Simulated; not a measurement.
System: Al on a slab of content BiTe.

Starting cell:
```yaml
crystal:
  lattice:
    - [4.59790, 0.00000, 0.00000]
    - [0.00000, 4.59790, 0.00000]
    - [0.00000, 0.00000, 23.50240]
  atoms:
    - { symbol: Bi, position: [0.50000, 0.50000, 0.36167] }
    - { symbol: Te, position: [0.00000, 0.00000, 0.36167] }
    - { symbol: Bi, position: [0.00000, 0.00000, 0.49660] }
    - { symbol: Te, position: [0.50000, 0.50000, 0.49730] }
    - { symbol: Bi, position: [0.50000, 0.50000, 0.63217] }
    - { symbol: Te, position: [0.00000, 0.00000, 0.63005] }
```

Computed with an electronic-structure code: adsorption at several starting sites on a slab cut from the named crystal, one adsorbate a surface cell, the lower planes held, the adsorption energy counts from the clean slab and the free, spin-polarised adsorbate, negative where bound, plane waves with PAW datasets, Γ-centred k mesh. Level: PBE, no spin polarisation.

crystal formula BiTe; crystal space group number 225; Miller index h 1; Miller index k 0; Miller index l 0; top plane BiTe; bottom plane BiTe; planes 3; surface cell (1, 1); slab thickness as cut 6.5 Å; vacuum 17 Å; surface area 21.14 Å²; wave cutoff 420 eV; k mesh 6×6×1; occupations Gaussian; smearing width 0.1 eV; boundary dipole corrected; adsorbate Al.

Sites are named by a rule of distances and placed in fractions of the cell vectors a and b; the slab's top layers relax too; key: 1 = top site at (0.50, 0.50); 2 = hollow site at (0.00, 0.50).

What does the calculation give for the adsorption energy of each starting site?

Among these starts the lowest is no. 2, at −2.567 eV; no. 1 is 0.636 eV higher.

```csv
starting site,adsorption energy (eV),height over highest slab atom (Å),dipole change (e Å)
no. 1,-1.931,2.038,-0.069
no. 2,-2.567,1.881,-0.034
```

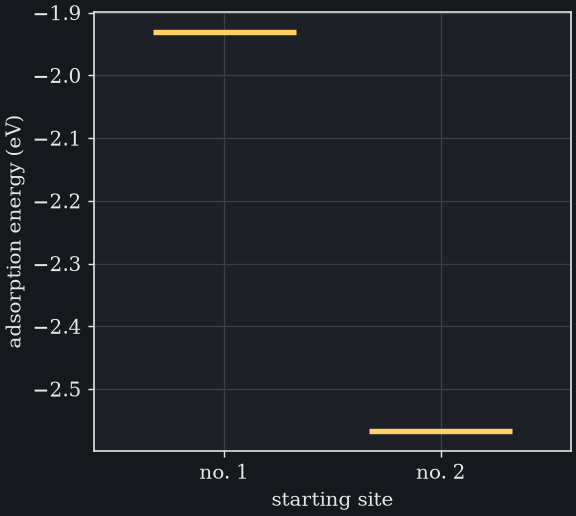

Keep in mind: xc potential rough in thin density.

Time and hardware: 3 timed runs behind this (PBE relaxation; inputs of 6 to 7 atoms) took 13 s to 3.3 min of wall time each, on 2 threads of AMD EPYC 9R45 (Zen 5) or Arm Neoverse V2. Launch command: `dft run input.yaml --threads 2 --pin off --max-ram 5120MiB --backend cpu --events-out ev --progress --plain --runs-dir out`. The hosts were shared, and the program was a development build.
